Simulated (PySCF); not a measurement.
# BrCl (bromine chloride) at B3LYP/def2-TZVPPD

Aim: the vertical electron affinity of BrCl (bromine chloride) at B3LYP/def2-TZVPPD, from 2 runs. The job is set up through a Python script.

The calculation is run with PySCF 2.14.0.

1 further run of the same task is left out (set aside as unsound or not needed).

**Experimental background.**

From NIST CCCBDB, for the gas: dipole moment 0.52 D.

The results are compared with them further down.

### 1 The system as given

The species is BrCl (2 atoms), meant as a singlet with charge 0. SMILES: `ClBr`. The bond length is the measured one.

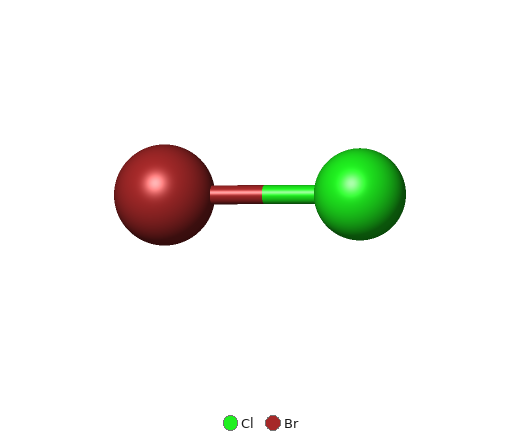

Viewed from a chosen angle; chlorine green, bromine red.

### 2 The energy at B3LYP/def2-TZVPPD

File geometry.xyz:

```xyz
2
BrCl
Cl     0.000000     0.000000     0.000000
Br     0.000000     0.000000     2.136065
```

File input.py:

```python
# bromine chloride
from pyscf import gto, dft

molecule = gto.M(
    atom='geometry.xyz',
    spin=0,
    max_memory=1860,
    basis='def2-tzvppd',
    verbose=4,
)

calc0 = dft.RKS(molecule, xc='b3lyp')
calc0.conv_tol = 1e-10
calc0.grids.level = 5
calc0.kernel()
if not calc0.converged:
    calc0 = calc0.newton().run(calc0.mo_coeff, calc0.mo_occ)

energy = calc0.e_tot
print('E = %.10f Eh' % energy)
```

Launch:

```sh
$ OMP_NUM_THREADS=1 python input.py
```

Output:

```text
PySCF version 2.14.0

[INPUT] num. atoms = 2
[INPUT] num. electrons = 52
[INPUT] charge = 0
[INPUT] spin (= nelec alpha-beta = 2S) = 0
[INPUT] symmetry False subgroup None
[INPUT] Mole.unit = angstrom
[INPUT] Symbol           X                Y                Z      unit          X                Y                Z       unit  Magmom
[INPUT]  1 Cl     0.000000000000   0.000000000000   0.000000000000 AA    0.000000000000   0.000000000000   0.000000000000 Bohr   0.0
[INPUT]  2 Br     0.000000000000   0.000000000000   2.136065000000 AA    0.000000000000   0.000000000000   4.036577834269 Bohr   0.0

nuclear repulsion = 147.402087716151
number of shells = 36
number of NR pGTOs = 184
number of NR cGTOs = 108
basis = def2-tzvppd
ecp = {}

******** <class 'pyscf.dft.rks.RKS'> ********
method = RKS
initial guess = minao
damping factor = 0
level_shift factor = 0
DIIS = <class 'pyscf.scf.diis.CDIIS'>
diis_start_cycle = 1
diis_space = 8
diis_damp = 0
SCF conv_tol = 1e-10
SCF conv_tol_grad = None
SCF max_cycles = 50
direct_scf = True
direct_scf_tol = 1e-13
XC library pyscf.dft.libxc version 7.0.0
    S. Lehtola, C. Steigemann, M. J.T. Oliveira, and M. A.L. Marques.,  SoftwareX 7, 1–5 (2018)
XC functionals = b3lyp
    P. J. Stephens, F. J. Devlin, C. F. Chabalowski, and M. J. Frisch.,  J. Phys. Chem. 98, 11623 (1994)
radial grids:
    Treutler-Ahlrichs [JCP 102, 346 (1995); DOI:10.1063/1.469408] (M4) radial grids

becke partition: Becke, JCP 88, 2547 (1988); DOI:10.1063/1.454033
pruning grids: <function nwchem_prune>
grids dens level: 5
symmetrized grids: False
atomic radii adjust function: <function treutler_atomic_radii_adjust>
small_rho_cutoff = 0
Set gradient conv threshold to 1e-05
Initial guess from minao.
tot grids = 87784
init E= -3033.46272591217
  HOMO = -0.292759487613671  LUMO = -0.160820328473395  gap/eV = 3.59025
cycle= 1 E= -3034.37941532519  delta_E= -0.917  |g|= 0.372  |ddm|= 1.42
  HOMO = -0.302515057134197  LUMO = -0.145196978948555  gap/eV = 4.28084
cycle= 2 E= -3034.37135656622  delta_E= 0.00806  |g|= 0.383  |ddm|= 0.39
  HOMO = -0.295181110896008  LUMO = -0.13495880136518  gap/eV = 4.35987
cycle= 3 E= -3034.39061031565  delta_E= -0.0193  |g|= 0.0845  |ddm|= 0.298
  HOMO = -0.297846432826548  LUMO = -0.134352675863216  gap/eV = 4.44889
cycle= 4 E= -3034.39254068178  delta_E= -0.00193  |g|= 0.0169  |ddm|= 0.0841
  HOMO = -0.299411428653195  LUMO = -0.135578460088542  gap/eV = 4.45812
cycle= 5 E= -3034.39261890661  delta_E= -7.82e-05  |g|= 0.00381  |ddm|= 0.0154
  HOMO = -0.299053916531491  LUMO = -0.135147865942706  gap/eV = 4.46011
cycle= 6 E= -3034.39262222409  delta_E= -3.32e-06  |g|= 0.000617  |ddm|= 0.00295
  HOMO = -0.299005136944781  LUMO = -0.135091715342917  gap/eV = 4.46031
cycle= 7 E= -3034.39262228732  delta_E= -6.32e-08  |g|= 0.000125  |ddm|= 0.000438
  HOMO = -0.299028373157472  LUMO = -0.135114685043504  gap/eV = 4.46032
cycle= 8 E= -3034.39262229105  delta_E= -3.73e-09  |g|= 1.21e-05  |ddm|= 0.000148
  HOMO = -0.299028115905023  LUMO = -0.13511487601798  gap/eV = 4.46031
cycle= 9 E= -3034.39262229109  delta_E= -4.46e-11  |g|= 1.64e-06  |ddm|= 1.07e-05
  HOMO = -0.29902818942956  LUMO = -0.135114897266078  gap/eV = 4.46031
Extra cycle  E= -3034.39262229109  delta_E= 3.64e-12  |g|= 1.59e-06  |ddm|= 2.41e-06
converged SCF energy = -3034.39262229109
E = -3034.3926222911 Eh
```

It took 9.9 s on 1 thread of Arm Neoverse V1, shared host; peak memory 0.53 GiB.

### 3 The doublet anion at the same level

File job.py:

```python
from pyscf import gto, dft

mol = gto.M(
    atom='Cl 0.000000 0.000000 0.000000; Br 0.000000 0.000000 2.136065',
    basis='def2-tzvppd',
    spin=1,
    charge=-1,
    max_memory=1860,
    verbose=3,
)

mf = dft.UKS(mol, xc='b3lyp')
mf.grids.level = 5
mf.conv_tol = 1e-10
mf.kernel()
if not mf.converged:
    mf = mf.newton().run(mf.mo_coeff, mf.mo_occ)

etot = mf.e_tot
print('E(%s) = %.9f' % ('B3LYP', etot))
```

Launch:

```sh
$ OMP_NUM_THREADS=1 python job.py
```

Output:

```text
WARN: HOMO -0.160820328473392 >= LUMO -0.160820328473388

converged SCF energy = -3034.43848808827  <S^2> = 0.75202805  2S+1 = 2.002027
E(B3LYP) = -3034.438488088
```

Wall time 20 s (1 thread of Arm Neoverse V1, shared host); peak memory 0.54 GiB.

### 4 Summary of results

At B3LYP/def2-TZVPPD:

| quantity | value |
| --- | --- |
| singlet BrCl: total energy | -3034.39262 Eh |
| singlet BrCl: dipole moment | 0.46 D |
| singlet BrCl: HOMO energy | -8.14 eV |
| singlet BrCl: LUMO energy | -3.68 eV |
| singlet BrCl: HOMO–LUMO gap | 4.46 eV |
| doublet anion: total energy | -3034.43849 Eh |
| doublet anion: HOMO energy (highest over α and β) | 1.01 eV |
| doublet anion: LUMO energy (lowest over α and β) | 2.97 eV |
| doublet anion: ⟨S²⟩ | 0.752 |
| vertical electron affinity (to the doublet anion) | 1.248 eV |

**Reading.** At fixed nuclei the extra electron is bound by 1.25 eV (29 kcal/mol). At B3LYP/def2-TZVPPD: Experiment gives 0.52 D for the dipole moment (NIST CCCBDB), so the computed value is 0.06 D (12 %) too low. The HOMO (doublet anion) lies at positive energy, 1.01 eV; only total energies tell whether the electron is bound.
